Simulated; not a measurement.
# Si₁₆C (cell charge +1, with a compensating background) (cell with a defect): what the fields show

The calculation's input:

```
crystal:
  lattice:
    - [0.0, 5.46967665, -5.46967665]
    - [5.46967665, 5.46967665, 0.0]
    - [5.46967665, 0.0, -5.46967665]
  atoms:
    - { symbol: Si, position: [0.1232458834, 0.0999535668, 0.1052799535], spin: 0.091 }
    - { symbol: Si, position: [0.1472528901, 0.5966958904, 0.1098442999], spin: 0.091 }
    - { symbol: Si, position: [0.6750529934, 0.0958736909, 0.1063497892], spin: 0.091 }
    - { symbol: Si, position: [0.6215679731, 0.6638283435, 0.0925057126] }
    - { symbol: Si, position: [0.1435236206, 0.1146016354, 0.5964838776], spin: 0.091 }
    - { symbol: Si, position: [0.1392933504, 0.6148277356, 0.6092061661] }
    - { symbol: Si, position: [0.6143928518, 0.1117956788, 0.6588629654] }
    - { symbol: Si, position: [0.636311869, 0.614846011, 0.6091900515] }
    - { symbol: Si, position: [0.2582966785, 0.7346791669, 0.2382786525], spin: 0.091 }
    - { symbol: Si, position: [0.2754740429, 0.222878672, 0.2259370571] }
    - { symbol: Si, position: [0.7688252874, 0.7350810074, 0.2420290835], spin: 0.091 }
    - { symbol: Si, position: [0.6839882605, 0.3196703079, 0.305556218], spin: 0.091 }
    - { symbol: Si, position: [0.2606557049, 0.7375113037, 0.7381548286], spin: 0.091 }
    - { symbol: Si, position: [0.2483516026, 0.2391238869, 0.7361829513], spin: 0.091 }
    - { symbol: Si, position: [0.7661996968, 0.7441723138, 0.7230747372] }
    - { symbol: Si, position: [0.768109774, 0.2464639677, 0.7361852583], spin: 0.091 }
    - { symbol: C, position: [-0.1534698063, 0.1289159315, 0.1816504766], spin: 0.091 }
  host:
    lattice:
      - [0.0, 2.734838325, 2.734838325]
      - [2.734838325, 0.0, 2.734838325]
      - [2.734838325, 2.734838325, 0.0]
    atoms:
      - { symbol: Si, position: [0.75, 0.75, 0.75] }
      - { symbol: Si, position: [0.5, 0.5, 0.5] }
total_charge: 1
basis:
  ecutwfc: 420
  xc_grid: 2
kpoints:
  mp_grid: { grid: [2, 2, 2], shift: [0.0, 0.0, 0.0] }
hamiltonian:
  xc: pbe
scf:
  occupations: { method: gaussian, width: 0.01 }
output:
  forces: true
  stress: false
  eigenvalues: true
  populations: true
  charged_corrections:
    defect_position: [0.0, 0.0, 0.0]
    epsilon: [[12.9813, 0.0, 0.0], [0.0, 12.9813, 0.0], [0.0, 0.0, 12.9813]]
  write_density: true
  write_potential: true
  elf: true
  volumetric_format: npy
magnetization:
  spin_polarized: true
relax:
  adjacent_minimum: "off"
  f_tol: 0.025
  max_steps: 45
```

Launched as:

```sh
dft run input.yaml --threads 2 --pin off --max-ram 5120MiB --backend cpu --events-out ev --progress --plain --runs-dir out
```

The fields are those of the relaxed geometry.

The program warned that a starting moment wasn't kept; spin-polarised, but the moments vanished.

Computed with DFT PBE, scalar-relativistic, plane waves, PAW.

In a PAW calculation such maps are meaningful between the atoms, not at the nuclei.

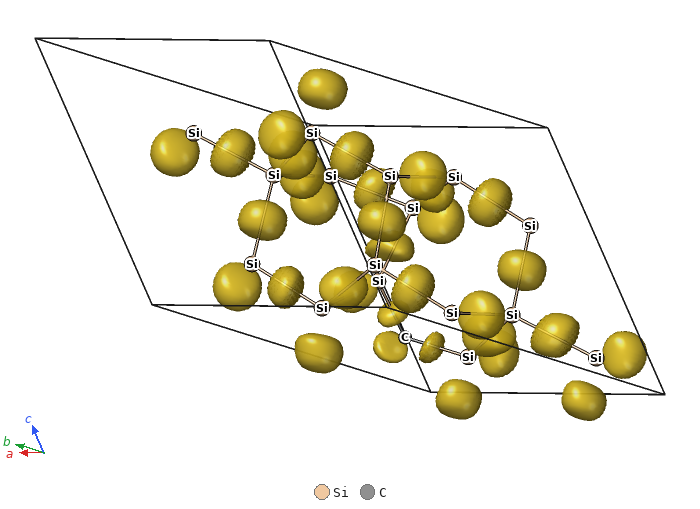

Figure 1. Isosurface of the electron localisation function at 0.85 (yellow), seen at an oblique angle. Core shells and regions of very low density are left out. Sticks mark near contacts.

> Identify the bonds, lone pairs and shells in this picture.

The surface consists of three regions between bonded C–Si atoms (shared pairs) and 30 regions between bonded Si–Si atoms (shared pairs), counted in one cell of 17 atoms. Regions shared between cells count once.


Si–C (1.77 Å): the ELF peaks at about 0.90 between the atoms (localised, covalent bonding). Si–Si (2.29 Å): the ELF peaks at about 0.95 between the atoms (localised, covalent bonding).

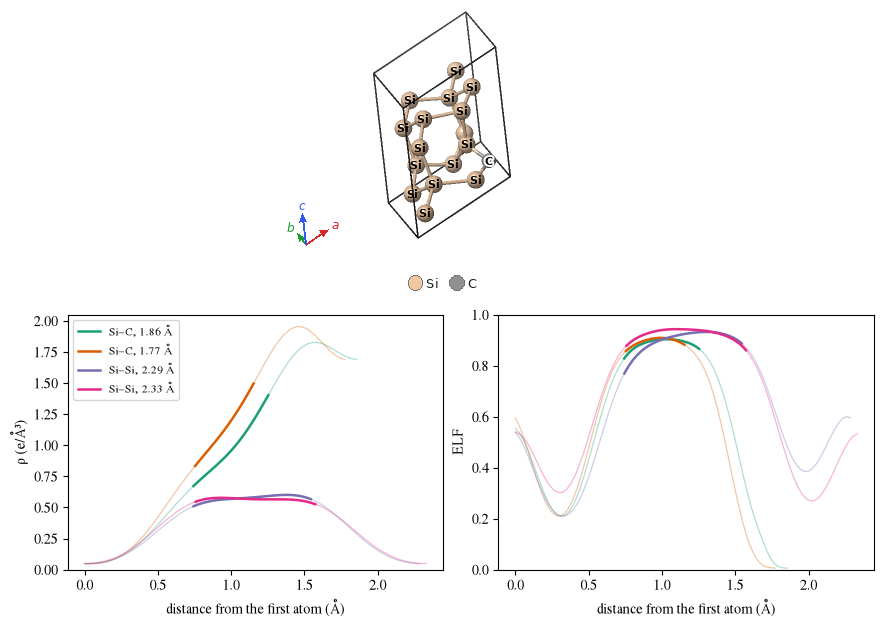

Figure 2. Valence charge density (pseudo) and electron localisation function along straight lines between neighbouring atoms. Thin, pale parts lie inside the atomic spheres. The structure is drawn too.

> What can be read from the curves?

Si–C (1.86 Å): ρ at the midpoint is about 0.87 e/Å³; the ELF peaks at about 0.90 between the atoms: a covalent bond.
Si–C (1.77 Å): ρ is about 1 e/Å³ halfway; the ELF peaks at about 0.90 between the atoms; localised, covalent bonding.
Si–Si (2.29 Å): the density is about 0.58 e/Å³ at the midpoint; the ELF peaks at about 0.95 between the atoms: a covalent bond.
Si–Si (2.33 Å): ρ at the midpoint is about 0.57 e/Å³; the ELF peaks at about 0.95 between the atoms (localised, covalent bonding).

The PBE relaxation behind this (17 atoms in its input) needed 3.6 min of wall time on 2 threads of Arm Neoverse N1, with a peak memory of 0.76 GiB. The machine was shared with other jobs. The program was a development build.
